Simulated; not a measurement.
# Run report: AlGaN$_{2}$, single-point calculation

The run: single-point calculation of AlGaN$_{2}$ (P3m1, 12 atoms in the cell). Method and program: DFT r2SCAN, scalar-relativistic, plane waves, PAW, no spin polarisation.

The structure derives from a Materials Project entry. It belongs to a series of runs on one base structure; here: band edges sought over the zone.

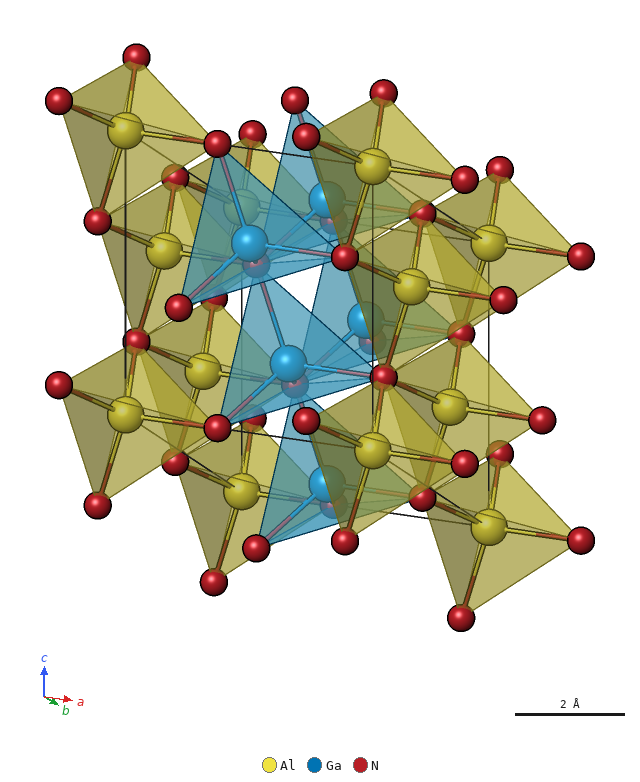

Fig. 1: The structure (polyhedral view of the cell of the calculation, seen at an oblique angle; polyhedra are completed across the faces of the cell). An atom can appear more than once, as a periodic image.

**Input**
```yaml
crystal:
  lattice:
    - [0.0, 0.0, -5.0930501089]
    - [-4.7150461354, -2.7222331555, 0.0]
    - [0.0, 5.444466311, 0.0]
  atoms:
    - { symbol: Al, position: [0.0006874443, 0.3333333333, 0.6666666667] }
    - { symbol: Al, position: [0.0006874443, 0.6666666667, 0.3333333333] }
    - { symbol: Al, position: [0.0006874443, 0.0, 0.0] }
    - { symbol: Ga, position: [0.5026987943, 0.3333333333, 0.3333333333] }
    - { symbol: Ga, position: [0.5026987943, 0.6666666667, 1.0] }
    - { symbol: Ga, position: [0.5026987943, 1.0, 0.6666666667] }
    - { symbol: "N", position: [0.8877959003, 0.3333333333, 0.3333333333] }
    - { symbol: "N", position: [0.8877959003, 0.6666666667, 1.0] }
    - { symbol: "N", position: [0.8877959003, 1.0, 0.6666666667] }
    - { symbol: "N", position: [0.3724178511, 0.3333333333, 0.6666666667] }
    - { symbol: "N", position: [0.3724178511, 0.6666666667, 0.3333333333] }
    - { symbol: "N", position: [0.3724178511, 0.0, 0.0] }
basis:
  ecutwfc: 500
kpoints:
  mp_grid: { grid: [8, 12, 12] }
  band_path: { path: [VBM, CBM], npoints: 2 }
hamiltonian:
  xc: r2scan
scf:
  occupations: { method: gaussian, width: 0.1 }
output:
  forces: true
  stress: true
  eigenvalues: true
checkpoint:
  read: start.run
  write: ck
  compress: false
  write_wavefunctions: false
  write_every: 100000
```

Run as:
```bash
dft run input.yaml --threads 2 --pin off --max-ram 5120MiB --backend cpu --events-out ev --progress --plain --runs-dir out
```

**Log**
```
Engine: dft, x86_64-unknown-linux-gnu
Pseudopotentials: kind: paw
Pseudopotential: Al, paw, valence charge 3, recommended cutoff 500 eV (meta_gga), Al.paw
Pseudopotential: Ga, paw, valence charge 13, recommended cutoff 500 eV (meta_gga), Ga.paw
Pseudopotential: N, paw, valence charge 5, recommended cutoff 500 eV (meta_gga), N.paw
Functional definition: r2SCAN
  parameter k0 = 0.174
  parameter k1 = 0.065
  parameter a1 = 4.9479
  exchange = r2scan_x(k0 = k0, k1 = k1, a1 = a1)
  correlation = r2scan_c
Crystal: 12 atoms, lattice volume = 130.743 Å³
Basis set: ecut = 500 eV, 3355 PW (Γ), exchange–correlation on 160×160×160 points (64 copies of the dense FFT grid, shifted against one another)
Bands: 51, of which v1, the nominal top of the filled ones, is band 39 counted from 1 (38 counted from 0)
Symmetry: 18 space group operations
Space group: P3m1 (ITA 156), of the structure as read, at distance tolerance 5.1e-5 Å
k-points: 131 of 1152 (time reversal used)
Non-local potential: Al, projectors of the file, l = 0: 2, l = 1: 2, l = 2: 1
Non-local potential: Ga, projectors of the file, l = 0: 2, l = 1: 2, l = 2: 3, l = 3: 1
Non-local potential: N, projectors of the file, l = 0: 2, l = 1: 2, l = 2: 1
PAW form: soft (Blöchl's): semilocal exchange-correlation on the pseudo side does not see the compensation charge
PAW frozen core: Al, regenerated for the run's functional (the file was generated under x = pbe(κ = 0.804, μ = 0.2195149727645171), c = pbe(β = 0.06672455060314922))
PAW frozen core: Ga, regenerated for the run's functional (the file was generated under x = pbe(κ = 0.804, μ = 0.2195149727645171), c = pbe(β = 0.06672455060314922))
PAW frozen core: N, regenerated for the run's functional (the file was generated under x = pbe(κ = 0.804, μ = 0.2195149727645171), c = pbe(β = 0.06672455060314922))
PAW one-centre angular grid: Al, 302 points (default); XC on 160 Gauss nodes
PAW one-centre angular grid: Ga, 590 points (default); XC on 160 Gauss nodes
PAW one-centre angular grid: N, 302 points (default); XC on 160 Gauss nodes
Initial density: read from a saved state, or passed on in memory by an earlier SCF of this step, an earlier step, the calling program or the single point that the run made first
Initial wavefunctions: pseudopotential atomic-orbital guess
Functional: x = r2scan, c = r2scan; τ floored in thin density (d = 2e-4 eV/Å³)
iter 1 solved again at ethr=5.04e-8 eV; its pass at ethr=3.10e-3 eV (dr2=3.93e-5 eV) is discarded
SCF iter   1: F=—  HF=-15314.523398 eV  |F-HF|=—  |Δ(HF+E_count)|=         —  Δρ=2.27e-7  dr2=5.88e-11  dr2_τ=3.63e-12  ethr=5.04e-8  ⟨swp⟩=3.0  Hψ=46244  notcnv=0
eigensolver tolerance schedule: the retry pair's looser diagonalisation over-reported the residual by 668584.39 of it (diagonalisation noise at an unbounded share of the residual, at the tolerance the schedule requests for it); recorded, not acted on — ethr = c·dr2/N_el stays at c = 1.0e-1
preconditioner: auto → Resta (q_TF=auto, 2.503 Å⁻¹)  ε∞=4.0  [insulator: Δε(μ)=3.395 eV  Ē_g=16.620 eV  σ=0.100 eV  W_gap=1.00  n_scr=28 (ndim 8)  ℏωp=28.7 eV  f_vac=0.000  D(μ)=0.00/eV (n_scr^D=0)  ε∞_Penn≈4.0]
SCF iter   2: F=-15314.523398 eV  HF=-15314.523398 eV  |F-HF|=1.82e-12  |Δ(HF+E_count)|=   1.14e-8  Δρ=1.26e-7  dr2=2.07e-11  dr2_τ=5.94e-13  ethr=1.00e-12  ⟨swp⟩=8.3  Hψ=23810  notcnv=0
SCF 1 converged in 2 iterations: F = -15314.523398 eV  dr2 = 2.07e-11
  greatest PAW one-centre occupation: 0.995 electrons in one spin orbital (limit 2), on the Ga atom at site 5 (counted from 0), in its partial waves of l = 2
NSCF: frozen V_eff on 34 k-points
NSCF: frozen V_eff on 34 k-points
NSCF: frozen V_eff on 34 k-points
NSCF: frozen V_eff on 24 k-points
NSCF: frozen V_eff on 3 k-points
NSCF: frozen V_eff on 3 k-points
NSCF: frozen V_eff on 3 k-points
NSCF: frozen V_eff on 3 k-points
NSCF: frozen V_eff on 3 k-points
NSCF: frozen V_eff on 3 k-points
SCF converged after 2 iterations
Free energy (F): -15314.523398 eV
Harris-Foulkes:  -15314.523398 eV  (|F-HF|=1.82e-12)
Internal energy: -15314.523398 eV  (E = F + TS)
E sigma→0 (E₀):  -15314.523398 eV
Fermi energy:    10.015115 eV
--- Per-component energies (eV) ---
  E_band       = -34.074889
  E_kinetic    = 1223.129523
  E_local      = -7687.481777  (includes V_loc(G=0)·N_el)
  E_nonlocal   = 1592.187812
  E_hartree    = 3505.767078
  E_xc         = -662.037556
  E_vxc        = -788.640097  (∫ρ·V_xc dr)
  E_paw        = -8219.290046  (= ΣΔE_a)
  E_vpaw       = -1427.541914  (= ΣTr[D̂ρ^β])
  E_aug_tail   = -0.000018  (compensation charges beyond the density's cutoff)
  E_vtau       = 42.737688  (kinetic-family band-sum trace: ∫τ·v_τ [+ j·A + Jᵃ·Aᵃ] dr)
  E_ewald      = -5064.481492
  E_core_change = -2.316921  (= ΣΔE_core)
  E_smearing   = -0.000000  (= −TS)
  E_closure    = 0.000000  (closes the sum)
  Σ components = -15314.523398   (vs F -15314.523398, Δ=0.00e0)
--- Forces (eV/Å), atoms counted from 1 ---
  atom   1  Al    -0.00000000     0.00000000     0.00202585
  atom   2  Al    -0.00000000     0.00000000     0.00202585
  atom   3  Al    -0.00000000     0.00000000     0.00202585
  atom   4  Ga     0.00000000    -0.00000000     0.00252809
  atom   5  Ga     0.00000000    -0.00000000     0.00252809
  atom   6  Ga     0.00000000    -0.00000000     0.00252809
  atom   7  N      0.00000000     0.00000000    -0.00278832
  atom   8  N      0.00000000    -0.00000000    -0.00278832
  atom   9  N      0.00000000    -0.00000000    -0.00278832
  atom  10  N      0.00000000     0.00000000    -0.00173295
  atom  11  N      0.00000000     0.00000000    -0.00173295
  atom  12  N      0.00000000     0.00000000    -0.00173295
  max |Σ_I F_I| component: 9.80e-5 eV/Å
--- Stress (GPa, compression-positive) ---
       -0.001593       0.000000       0.000000
        0.000000      -0.001593       0.000000
        0.000000      -0.000000       0.011349
  P = ⅓ Tr σ = 0.0027 GPa (0.027 kbar)
--- Band table (eV; the first three rows and the last of 131) ---
  k-point 0: bands = ["-8.1627", "-6.9607", "-6.9607", "-6.7977", "-6.1977", "-6.1977", "-5.2555", "-5.2555", "-5.1416", "-5.1416", "-5.0317", "-5.0317", "-4.9834", "-4.9834", "-4.9606", "-4.9606", "-4.4130", "-4.4130", "-4.3278", "-3.5006", "-3.5006", "1.6095", "3.1158", "3.1158", "3.1166", "3.1166", "4.2170", "4.2170", "5.3755", "5.3755", "5.5940", "5.5940", "5.6252", "5.6252", "7.1488", "7.1488", "8.1889", "8.3167", "8.3167", "11.7115", "13.8517", "13.8517", "14.5708", "17.3467", "17.3467", "17.3606", "17.3606", "17.8890", "17.8890", "18.8751", "19.6513"]
  k-point 1: bands = ["-8.1367", "-6.9686", "-6.9672", "-6.7884", "-6.2085", "-6.2062", "-5.2515", "-5.2506", "-5.1408", "-5.1403", "-5.0396", "-5.0365", "-4.9803", "-4.9767", "-4.9646", "-4.9608", "-4.4276", "-4.4222", "-4.3138", "-3.5192", "-3.5191", "1.6450", "2.8623", "2.9477", "3.3090", "3.3957", "4.2430", "4.2791", "5.1207", "5.1702", "5.7138", "5.7192", "5.8053", "5.8422", "7.0036", "7.1100", "8.0798", "8.2121", "8.2937", "11.8931", "13.9201", "13.9264", "14.7078", "17.1390", "17.2369", "17.2625", "17.2820", "17.8731", "17.9163", "18.7799", "19.4729"]
  k-point 2: bands = ["-8.0607", "-6.9958", "-6.9838", "-6.7616", "-6.2439", "-6.2267", "-5.2401", "-5.2344", "-5.1393", "-5.1356", "-5.0590", "-5.0436", "-4.9785", "-4.9754", "-4.9611", "-4.9598", "-4.4802", "-4.4411", "-4.2732", "-3.5691", "-3.5689", "1.7506", "2.6149", "2.9303", "3.4103", "3.6393", "4.3653", "4.5196", "4.7365", "4.9417", "5.9404", "5.9502", "6.1026", "6.1878", "6.6186", "6.9664", "7.6327", "8.1389", "8.2232", "12.3361", "14.0955", "14.1499", "15.0738", "16.5917", "16.9075", "16.9716", "17.1035", "17.8154", "18.0431", "18.4714", "19.0555"]
  k-point 130: bands = ["-7.1329", "-7.1329", "-7.1329", "-6.4338", "-6.4338", "-6.4338", "-5.1231", "-5.1231", "-5.1231", "-5.1121", "-5.1121", "-5.1121", "-4.9374", "-4.9374", "-4.9374", "-4.8323", "-4.8323", "-4.8323", "-4.2770", "-4.2770", "-4.2770", "2.7918", "2.7918", "2.7918", "3.3544", "3.3544", "3.3544", "6.1764", "6.1764", "6.1764", "6.6146", "6.6146", "6.6146", "6.6311", "6.6311", "6.6311", "6.9493", "6.9493", "6.9493", "14.0864", "14.0864", "14.0864", "14.4174", "14.4174", "14.4174", "17.1182", "17.1182", "17.1182", "18.3618", "18.3618", "18.3618"]
```

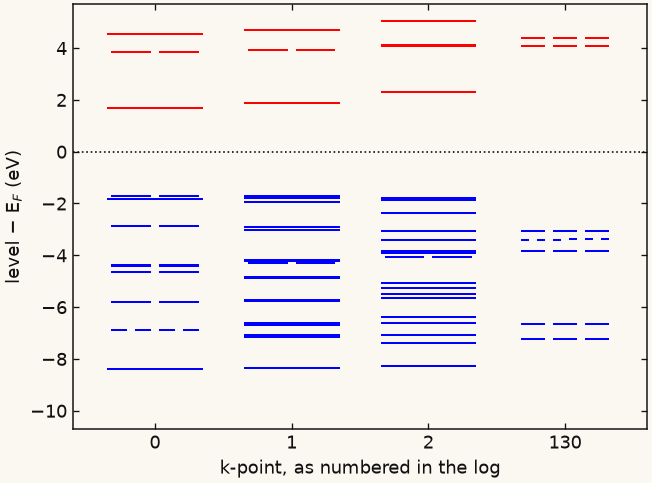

Fig. 2: Kohn–Sham levels near the Fermi level (dotted) at the few k-points that the log prints; levels within 0.02 eV of each other stand side by side. Among these points the highest filled and lowest empty levels are 3.39 eV apart, which is the gap on the mesh.

**Results in brief**

| quantity | value |
| --- | --- |
| outcome | converged |
| space group (tolerance 0.01 Å) | P3m1 (156) |
| electrons treated | 78 |
| free energy | −15314.5234 eV |
| Fermi energy | 10.015 eV |
| gap on the k-point mesh | 3.39 eV |
| gap on the band path | 3.39 eV |
| pressure | 0.00 GPa |
| largest force (length of the vector) | 0.003 eV/Å |
| hardware | 2 threads of Intel Xeon @ 2.90GHz (Ice Lake), 32 GiB of memory available, shared host |
| wall time | 1.9 min (CPU time 3.7 min) |
| peak memory | 1.2 GiB |
